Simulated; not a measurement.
# Al₂+ (quartet): correlated methods under varied settings

Aim: run Al₂+ (quartet) at one geometry under a spread of methods and options, and see what each costs and gives.

Program: an electronic-structure code, Gaussian basis. Level of theory: the settings change from run to run. These are calculated values, not measurements.

15 further runs of the same task are left out: 4 that didn't finish, 11 set aside as unsound or not needed.

### Step 1. The system

The geometry is a PBE0/def2-TZVP stationary point (not a proven minimum) of the parent state, kept for this charge and spin.

2 atoms, charge 1, spin multiplicity 4.

Atoms are counted from 1 here; the program's logs count them from 0.

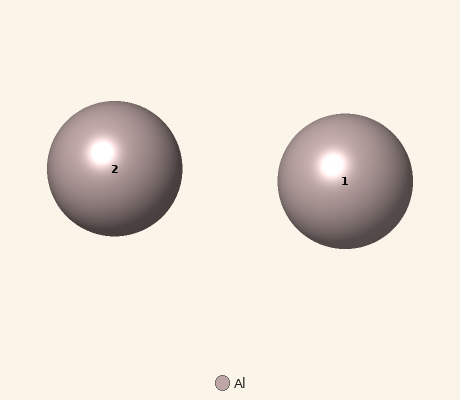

The geometry (aluminium light grey); atoms are numbered from 1 in the order of the file.

### Step 2. CCSD(T)/pcseg-2

File in.yaml:

```yaml
crystal:
  periodic: [false, false, false]
  atoms:
    - {symbol: Al, position_ang: [0.000000, 0.000000, 0.000000]}
    - {symbol: Al, position_ang: [0.000000, 0.000000, 2.478843]}
basis:
  gaussian: {orbitals: pcseg-2}
total_charge: 1
magnetization: {spin_polarized: false, initial_magnetization: 3}
hamiltonian: {xc: {name: PBE}}
correlation: {method: ccsd_t, electrons: outside_noble_gas, diis_vectors: 1}
output: {forces: true}
```

Launch:

```bash
dft run in.yaml --threads 1 --pin off --events-out ev --progress --plain --max-ram 2393MiB
```

The log of the run:

```text
Functional definition: PBE
  name "PBE"
  cite "Perdew, Burke & Ernzerhof, Phys. Rev. Lett. 77, 3865 (1996) doi:10.1103/PhysRevLett.77.3865"
  parent pbe
  parameter kappa = 0.804
  parameter beta = 0.06672455060314922
  exchange = pbe_x(kappa = kappa, mu = beta*pi^2/3)
  correlation = pbe_c(beta = beta)
447 factors; integrals over basis functions are off by at most 7.5e-4 eV
mean field evaluation 1: about -13174.2130 eV, gradient 1.9e1 eV
mean field evaluation 2: about -13174.2045 eV, gradient 1.9e1 eV
mean field evaluation 4: about -13175.7902 eV, gradient 1.9e0 eV
mean field evaluation 8: about -13175.7546 eV, gradient 3.3e0 eV
mean field evaluation 16: about -13175.9543 eV, gradient 6.1e-7 eV
mean field evaluation 32: about -13175.8151 eV, gradient 1.2e-1 eV
mean field evaluation 64: about -13175.9509 eV, gradient 6.6e-1 eV
mean field evaluation 96: about -13169.8660 eV, gradient 4.6e0 eV
mean field -13175.95427903 eV, -484.2073887719 hartree, gradient 3.2e-6 eV, S^2 3.750000; 9 other end points of the search recorded, 0 dependent functions left out
mean field evaluation 128: about -13156.0517 eV, gradient 7.5e-2 eV
mean field evaluation 160: about -13156.7361 eV, gradient 8.6e-2 eV
10 core orbitals not correlated: weight in the atoms' cores, before any rotation towards them, 1.000 or more for the frozen orbitals, at most 0.000 for the correlated occupied ones
reference -13156.27224861 eV, -483.4840874949 hartree; 4, 1 occupied and 54, 57 virtual orbitals, 447 factors
second order -1.60137874 eV of doubles, -0.16644515 eV of singles
cycle   1  -1.99856931 eV  change   -2.3e-1 eV  update   5.2e-2
cycle   2  -2.11278185 eV  change   -1.1e-1 eV  update   2.0e-2
cycle   3  -2.11710381 eV  change   -4.3e-3 eV  update   5.6e-3
cycle   4  -2.12002998 eV  change   -2.9e-3 eV  update   2.5e-3
cycle   5  -2.11924028 eV  change    7.9e-4 eV  update   8.9e-4
cycle   6  -2.11905100 eV  change    1.9e-4 eV  update   3.5e-4
cycle   7  -2.11880660 eV  change    2.4e-4 eV  update   1.5e-4
cycle   8  -2.11877573 eV  change    3.1e-5 eV  update   5.8e-5
cycle   9  -2.11873555 eV  change    4.0e-5 eV  update   2.9e-5
cycle  10  -2.11873303 eV  change    2.5e-6 eV  update   1.3e-5
cycle  11  -2.11872838 eV  change    4.7e-6 eV  update   7.1e-6
cycle  12  -2.11872904 eV  change   -6.6e-7 eV  update   3.1e-6
cycle  13  -2.11872913 eV  change   -8.5e-8 eV  update   1.5e-6
cycle  14  -2.11872974 eV  change   -6.2e-7 eV  update   7.3e-7
cycle  15  -2.11872988 eV  change   -1.3e-7 eV  update   3.8e-7
cycle  16  -2.11873006 eV  change   -1.9e-7 eV  update   2.0e-7
cycle  17  -2.11873004 eV  change    2.8e-8 eV  update   1.0e-7
cycle  18  -2.11873009 eV  change   -5.9e-8 eV  update   5.9e-8
cycle  19  -2.11873005 eV  change    4.9e-8 eV  update   2.8e-8
perturbative correction -0.09685957 eV, -0.0035595236 hartree
the calculation of the forces begins
mean field evaluation 192: about -13175.9654 eV, gradient 1.0e-1 eV
Total energy: -13158.48783823 eV, -483.5655089115 hartree
Atom 0 at     0.000000     0.000000     0.000000 Å, force     0.000000    -0.000000    -0.209969 eV/Å
Atom 1 at     0.000000     0.000000     2.478843 Å, force     0.000000     0.000000     0.209969 eV/Å
Dipole moment:    -0.000000     0.000000     0.000000 e Å
```

Run time: 8.5 s. Hardware: 1 thread of AMD EPYC 9R14, shared host; peak memory 0.27 GiB.

From the report: correlation -2.2156 eV; T1 0.025; largest double amplitude 0.12. The orbitals are Kohn-Sham ones, so correlation energy and T1 don't compare with those on Hartree-Fock orbitals.

### Step 3. CCSD(T)/cc-pVTZ

File in.yaml:

```yaml
crystal:
  periodic: [false, false, false]
  atoms:
    - {symbol: Al, position_ang: [0.000000, 0.000000, 0.000000]}
    - {symbol: Al, position_ang: [0.000000, 0.000000, 2.478843]}
basis:
  gaussian: {orbitals: cc-pVTZ}
total_charge: 1
magnetization: {spin_polarized: false, initial_magnetization: 3}
hamiltonian: {xc: {name: r2SCAN}}
correlation: {method: ccsd_t, electrons: outside_noble_gas}
```

The command is unchanged.

The log of the run:

```text
Functional definition: r2SCAN
  name "r2SCAN"
  cite "Furness, Kaplan, Ning, Perdew & Sun, J. Phys. Chem. Lett. 11, 8208 (2020) doi:10.1021/acs.jpclett.0c02405"
  cite "Furness, Kaplan, Ning, Perdew & Sun, J. Phys. Chem. Lett. 11, 9248 (2020) doi:10.1021/acs.jpclett.0c03077"
  parent r2scan
  parameter k0 = 0.174
  parameter k1 = 0.065
  parameter a1 = 4.9479
  exchange = r2scan_x(k0 = k0, k1 = k1, a1 = a1)
  correlation = r2scan_c
442 factors; integrals over basis functions are off by at most 9.7e-4 eV
mean field evaluation 1: about -13180.2534 eV, gradient 1.3e1 eV
mean field evaluation 2: about -13180.2546 eV, gradient 1.3e1 eV
mean field evaluation 4: about -13181.4607 eV, gradient 2.6e0 eV
mean field evaluation 8: about -13181.5060 eV, gradient 1.3e0 eV
mean field evaluation 16: about -13181.7546 eV, gradient 8.9e-4 eV
mean field evaluation 32: about -13181.3032 eV, gradient 4.8e0 eV
mean field evaluation 64: about -13181.7516 eV, gradient 3.0e-1 eV
mean field -13181.75457565 eV, -484.4205457411 hartree, gradient 3.4e-7 eV, S^2 3.750000; 10 other end points of the search recorded, 0 dependent functions left out
mean field evaluation 96: about -13156.2175 eV, gradient 5.0e0 eV
mean field evaluation 128: about -13157.2758 eV, gradient 3.6e-1 eV
mean field evaluation 160: about -13156.5651 eV, gradient 1.9e-2 eV
10 core orbitals not correlated: weight in the atoms' cores, before any rotation towards them, 1.000 or more for the frozen orbitals, at most 0.000 for the correlated occupied ones
reference -13156.99755199 eV, -483.5107419025 hartree; 4, 1 occupied and 54, 57 virtual orbitals, 442 factors
second order -1.67417743 eV of doubles, -0.12031803 eV of singles
cycle   1  -2.07369732 eV  change   -2.8e-1 eV  update   5.6e-2
cycle   2  -2.19455749 eV  change   -1.2e-1 eV  update   2.1e-2
cycle   3  -2.20141971 eV  change   -6.9e-3 eV  update   6.6e-3
cycle   4  -2.20400129 eV  change   -2.6e-3 eV  update   2.7e-3
cycle   5  -2.20370973 eV  change    2.9e-4 eV  update   8.4e-4
cycle   6  -2.20361660 eV  change    9.3e-5 eV  update   2.4e-4
cycle   7  -2.20369182 eV  change   -7.5e-5 eV  update   7.3e-5
cycle   8  -2.20367767 eV  change    1.4e-5 eV  update   2.2e-5
cycle   9  -2.20367451 eV  change    3.2e-6 eV  update   7.2e-6
cycle  10  -2.20367657 eV  change   -2.1e-6 eV  update   2.6e-6
perturbative correction -0.11007140 eV, -0.0040450495 hartree
Total energy: -13159.31129997 eV, -483.5957705722 hartree
```

Wall time 9.5 s (1 thread of AMD EPYC 9R14, shared host).

From the report: correlation -2.3137 eV; T1 0.023; largest double amplitude 0.11. The orbitals are Kohn-Sham ones, so correlation energy and T1 don't compare with those on Hartree-Fock orbitals.

### Step 4. HF/6-31G

File in.yaml:

```yaml
crystal:
  periodic: [false, false, false]
  atoms:
    - {symbol: Al, position_ang: [0.000000, 0.000000, 0.000000]}
    - {symbol: Al, position_ang: [0.000000, 0.000000, 2.478843]}
basis:
  gaussian: {orbitals: 6-31G}
total_charge: 1
magnetization: {spin_polarized: true, initial_magnetization: 3}
hamiltonian: {xc: hf}
accuracy: high
scf: {lower_state_search: light}
output: {orbitals: {seedname: orbitals}}
```

Launched as before.

The log of the run:

```text
Functional definition: HF
  name "HF"
  cite "Fock, Z. Phys. 61, 126 (1930) doi:10.1007/BF01340294"
  parent pbe
  exchange = exact_x
  correlation = 0
516 factors; integrals over basis functions are off by at most 2.3e-9 eV
mean field evaluation 1: about -13154.7247 eV, gradient 2.8e0 eV
mean field evaluation 2: about -13154.7560 eV, gradient 2.9e0 eV
mean field evaluation 4: about -13154.9959 eV, gradient 5.6e-1 eV
mean field evaluation 8: about -13155.0100 eV, gradient 3.2e-4 eV
mean field evaluation 16: about -13155.0100 eV, gradient 1.0e-6 eV
mean field evaluation 32: about -13155.0104 eV, gradient 3.7e-2 eV
mean field evaluation 64: about -13155.7339 eV, gradient 2.5e-1 eV
mean field evaluation 96: about -13155.7722 eV, gradient 1.4e-3 eV
mean field -13155.75216051 eV, -483.4649746097 hartree, gradient 5.8e-10 eV, S^2 3.750947; 7 other end points of the search recorded, 0 dependent functions left out
reference -13155.75216051 eV, -483.4649746097 hartree; 14, 11 occupied and 12, 15 virtual orbitals, 516 factors
Total energy: -13155.75216051 eV, -483.4649746097 hartree
```

It took 0.39 s on 1 thread of AMD EPYC 9R14, shared host.

From the report: ⟨S²⟩ of the determinant 3.751 (pure quartet: 3.75).

### Step 5. CCSD(T) on UHF/cc-pVTZ

File in.yaml:

```yaml
crystal:
  periodic: [false, false, false]
  atoms:
    - {symbol: Al, position_ang: [0.000000, 0.000000, 0.000000]}
    - {symbol: Al, position_ang: [0.000000, 0.000000, 2.478843]}
basis:
  gaussian: {orbitals: cc-pVTZ}
total_charge: 1
magnetization: {spin_polarized: true, initial_magnetization: 3}
correlation: {method: ccsd_t, electrons: valence}
accuracy: high
scf: {lower_state_search: off}
output: {forces: true}
```

Launched as before.

The log of the run:

```text
Functional definition: HF
  name "HF"
  cite "Fock, Z. Phys. 61, 126 (1930) doi:10.1007/BF01340294"
  parent pbe
  exchange = exact_x
  correlation = 0
these checks for a lower state are left out or cut short: starts, cluster_reference, orbital_swaps, neighbouring_geometries, increment
953 factors; integrals over basis functions are off by at most 3.2e-9 eV
mean field evaluation 1: about -13156.0134 eV, gradient 5.4e0 eV
mean field evaluation 2: about -13156.2159 eV, gradient 5.0e0 eV
mean field evaluation 4: about -13156.5077 eV, gradient 9.6e-1 eV
mean field evaluation 8: about -13156.5644 eV, gradient 1.5e-1 eV
mean field evaluation 16: about -13156.5652 eV, gradient 1.3e-3 eV
mean field evaluation 32: about -13156.5652 eV, gradient 2.8e-8 eV
mean field -13157.28196133 eV, -483.5211937528 hartree, gradient 1.1e-8 eV, S^2 3.757207; 2 other end points of the search recorded, 0 dependent functions left out
10 core orbitals not correlated: weight in the atoms' cores, before any rotation towards them, 1.000 or more for the frozen orbitals, at most 0.000 for the correlated occupied ones
reference -13157.28196133 eV, -483.5211937528 hartree; 4, 1 occupied and 54, 57 virtual orbitals, 953 factors
second order -1.52719759 eV of doubles, -0.00000000 eV of singles
cycle   1  -1.84164178 eV  change   -3.1e-1 eV  update   6.4e-2
cycle   2  -2.00192759 eV  change   -1.6e-1 eV  update   2.9e-2
cycle   3  -2.01521036 eV  change   -1.3e-2 eV  update   9.3e-3
cycle   4  -2.01800812 eV  change   -2.8e-3 eV  update   2.7e-3
cycle   5  -2.01808268 eV  change   -7.5e-5 eV  update   1.1e-3
cycle   6  -2.01796932 eV  change    1.1e-4 eV  update   3.4e-4
cycle   7  -2.01814078 eV  change   -1.7e-4 eV  update   9.0e-5
cycle   8  -2.01809550 eV  change    4.5e-5 eV  update   2.7e-5
cycle   9  -2.01809636 eV  change   -8.6e-7 eV  update   1.0e-5
cycle  10  -2.01809899 eV  change   -2.6e-6 eV  update   3.7e-6
cycle  11  -2.01809948 eV  change   -4.8e-7 eV  update   1.2e-6
cycle  12  -2.01809886 eV  change    6.2e-7 eV  update   3.6e-7
cycle  13  -2.01809897 eV  change   -1.1e-7 eV  update   1.2e-7
cycle  14  -2.01809903 eV  change   -6.4e-8 eV  update   4.5e-8
cycle  15  -2.01809900 eV  change    3.7e-8 eV  update   2.3e-8
cycle  16  -2.01809895 eV  change    4.7e-8 eV  update   7.8e-8
cycle  17  -2.01809893 eV  change    1.5e-8 eV  update   3.3e-8
cycle  18  -2.01809893 eV  change   5.8e-10 eV  update   9.4e-9
cycle  19  -2.01809893 eV  change    2.2e-9 eV  update   2.8e-9
cycle  20  -2.01809893 eV  change   2.4e-10 eV  update  7.6e-10
cycle  21  -2.01809893 eV  change  -1.6e-10 eV  update  2.6e-10
perturbative correction -0.10282362 eV, -0.0037786984 hartree
the calculation of the forces begins
Total energy: -13159.40288388 eV, -483.5991362190 hartree
Atom 0 at     0.000000     0.000000     0.000000 Å, force    -0.000000     0.000000    -0.420142 eV/Å
Atom 1 at     0.000000     0.000000     2.478843 Å, force     0.000000    -0.000000     0.420142 eV/Å
Dipole moment:     0.000000     0.000000    -0.000000 e Å
Checks for a lower state left out: starts, cluster_reference, orbital_swaps, neighbouring_geometries, increment
```

Run time: 9 s. Hardware: 1 thread of AMD EPYC 9R14, shared host; peak memory 0.44 GiB.

From the report: ⟨S²⟩ of the determinant 3.757 (pure quartet: 3.75); correlation -2.1209 eV; T1 0.024; largest double amplitude 0.11.

### Step 6. CASSCF(3,8)/def2-SVP

File in.yaml:

```yaml
crystal:
  periodic: [false, false, false]
  atoms:
    - {symbol: Al, position_ang: [0.000000, 0.000000, 0.000000]}
    - {symbol: Al, position_ang: [0.000000, 0.000000, 2.478843]}
basis:
  gaussian: {orbitals: def2-SVP}
total_charge: 1
magnetization: {spin_polarized: false, initial_magnetization: 3}
hamiltonian: {pseudopotentials: {relativity: none}}
correlation: {active_space: {window: {electrons: 3, orbitals: 8}, states: [{multiplicity: 4, weights: [1, 0.5]}]}}
accuracy: high
```

Same command.

The log of the run:

```text
Functional definition: HF
  name "HF"
  cite "Fock, Z. Phys. 61, 126 (1930) doi:10.1007/BF01340294"
  parent pbe
  exchange = exact_x
  correlation = 0
578 factors; integrals over basis functions are off by at most 3.6e-9 eV
mean field evaluation 1: about -13151.2949 eV, gradient 3.8e0 eV
mean field evaluation 2: about -13151.2991 eV, gradient 3.8e0 eV
mean field evaluation 4: about -13151.4179 eV, gradient 4.8e-2 eV
mean field evaluation 8: about -13151.4179 eV, gradient 1.2e-2 eV
mean field evaluation 16: about -13151.4179 eV, gradient 4.2e-7 eV
mean field evaluation 32: about -13152.3687 eV, gradient 2.9e-1 eV
mean field evaluation 64: about -13152.3745 eV, gradient 7.6e-9 eV
mean field -13152.37448626 eV, -483.3408473704 hartree, gradient 1.2e-8 eV, S^2 3.750000; 10 other end points of the search recorded, 0 dependent functions left out
reference -13152.37448626 eV, -483.3408473704 hartree; 14, 11 occupied and 22, 25 virtual orbitals, 578 factors
state -13152.53470485 eV, -483.3467352951 hartree
state -13152.50669056 eV, -483.3457057889 hartree
Total energy: -13152.52536675 eV, -483.3463921263 hartree
```

It took 0.99 s on 1 thread of AMD EPYC 9R14, shared host.

From the report: 56 determinants; active occupations (of the averaged states) 1.00, 0.99, 0.66, 0.33, 0.01, 0.01, 0.00, 0.00.

### Step 7. CCSD(T) on UHF/6-31G*

File in.yaml:

```yaml
crystal:
  periodic: [false, false, false]
  atoms:
    - {symbol: Al, position_ang: [0.000000, 0.000000, 0.000000]}
    - {symbol: Al, position_ang: [0.000000, 0.000000, 2.478843]}
basis:
  gaussian: {orbitals: "6-31G*"}
total_charge: 1
magnetization: {spin_polarized: true, initial_magnetization: 3}
correlation: {method: ccsd_t, electrons: valence}
accuracy: high
scf: {lower_state_search: light}
```

Same command.

The log of the run:

```text
Functional definition: HF
  name "HF"
  cite "Fock, Z. Phys. 61, 126 (1930) doi:10.1007/BF01340294"
  parent pbe
  exchange = exact_x
  correlation = 0
620 factors; integrals over basis functions are off by at most 3.5e-9 eV
mean field evaluation 1: about -13154.8788 eV, gradient 4.5e0 eV
mean field evaluation 2: about -13155.0296 eV, gradient 4.2e0 eV
mean field evaluation 4: about -13155.3141 eV, gradient 9.4e-1 eV
mean field evaluation 8: about -13155.3671 eV, gradient 6.5e-2 eV
mean field evaluation 16: about -13155.3672 eV, gradient 4.1e-4 eV
mean field evaluation 32: about -13155.4397 eV, gradient 5.6e-1 eV
mean field evaluation 64: about -13154.8788 eV, gradient 4.5e0 eV
mean field evaluation 96: about -13155.3672 eV, gradient 2.4e-7 eV
mean field evaluation 128: about -13156.0776 eV, gradient 6.2e-8 eV
mean field evaluation 160: about -13156.0703 eV, gradient 4.1e-1 eV
mean field evaluation 192: about -13152.0330 eV, gradient 5.8e0 eV
mean field evaluation 224: about -13154.1155 eV, gradient 3.2e-3 eV
mean field evaluation 256: about -13153.4343 eV, gradient 1.8e-3 eV
mean field evaluation 288: about -13152.8740 eV, gradient 4.9e0 eV
mean field evaluation 320: about -13154.1155 eV, gradient 2.3e-2 eV
mean field evaluation 352: about -13153.4342 eV, gradient 6.8e-2 eV
mean field evaluation 384: about -13155.6389 eV, gradient 4.3e0 eV
mean field evaluation 416: about -13154.0946 eV, gradient 5.8e-1 eV
mean field -13156.07763263 eV, -483.4769354894 hartree, gradient 4.2e-9 eV, S^2 3.752938; 16 other end points of the search recorded, 0 dependent functions left out
determinant -13156.07763263 eV, -483.4769354894 hartree, with singles and doubles -13157.80832362 eV, -483.5405372103 hartree
determinant -13155.36724587 eV, -483.4508292576 hartree, with singles and doubles -13157.44625067 eV, -483.5272312749 hartree
determinant -13154.11551804 eV, -483.4048291084 hartree, with singles and doubles -13155.48840309 eV, -483.4552817032 hartree
determinant -13153.43431346 eV, -483.3797953017 hartree, with singles and doubles -13155.45384453 eV, -483.4540116998 hartree
determinant -13152.82322383 eV, -483.3573381720 hartree, with singles and doubles -13155.21261308 eV, -483.4451466072 hartree
determinant -13156.07763263 eV, -483.4769354894 hartree, with singles and doubles -13157.80879534 eV, -483.5405545456 hartree
determinant -13155.36724587 eV, -483.4508292576 hartree, with singles and doubles -13157.44698413 eV, -483.5272582289 hartree
10 core orbitals not correlated: weight in the atoms' cores, before any rotation towards them, 1.000 or more for the frozen orbitals, at most 0.000 for the correlated occupied ones
reference -13156.07763263 eV, -483.4769354894 hartree; 4, 1 occupied and 24, 27 virtual orbitals, 620 factors
second order -1.24170489 eV of doubles, -0.00000000 eV of singles
cycle   1  -1.73116343 eV  change   -7.2e-7 eV  update   7.5e-7
cycle   2  -1.73116398 eV  change   -5.5e-7 eV  update   4.3e-7
cycle   3  -1.73116400 eV  change   -1.4e-8 eV  update   1.3e-7
cycle   4  -1.73116399 eV  change    9.2e-9 eV  update   4.8e-8
cycle   5  -1.73116397 eV  change    1.5e-8 eV  update   2.3e-8
cycle   6  -1.73116387 eV  change    1.0e-7 eV  update   8.5e-8
cycle   7  -1.73116385 eV  change    2.2e-8 eV  update   2.8e-8
cycle   8  -1.73116385 eV  change   7.8e-10 eV  update   8.3e-9
cycle   9  -1.73116385 eV  change   -2.8e-9 eV  update   3.0e-9
cycle  10  -1.73116385 eV  change   -1.6e-9 eV  update   1.1e-9
cycle  11  -1.73116385 eV  change  -4.9e-10 eV  update  2.8e-10
cycle  12  -1.73116385 eV  change  -1.4e-10 eV  update  8.2e-11
perturbative correction -0.07636220 eV, -0.0028062589 hartree
Total energy: -13157.88515868 eV, -483.5433608465 hartree
```

Wall time 2.1 s (1 thread of AMD EPYC 9R14, shared host).

From the report: ⟨S²⟩ of the determinant 3.753 (pure quartet: 3.75); correlation -1.8075 eV; T1 0.026; largest double amplitude 0.12.

(Part 1 of 2 ends here.)
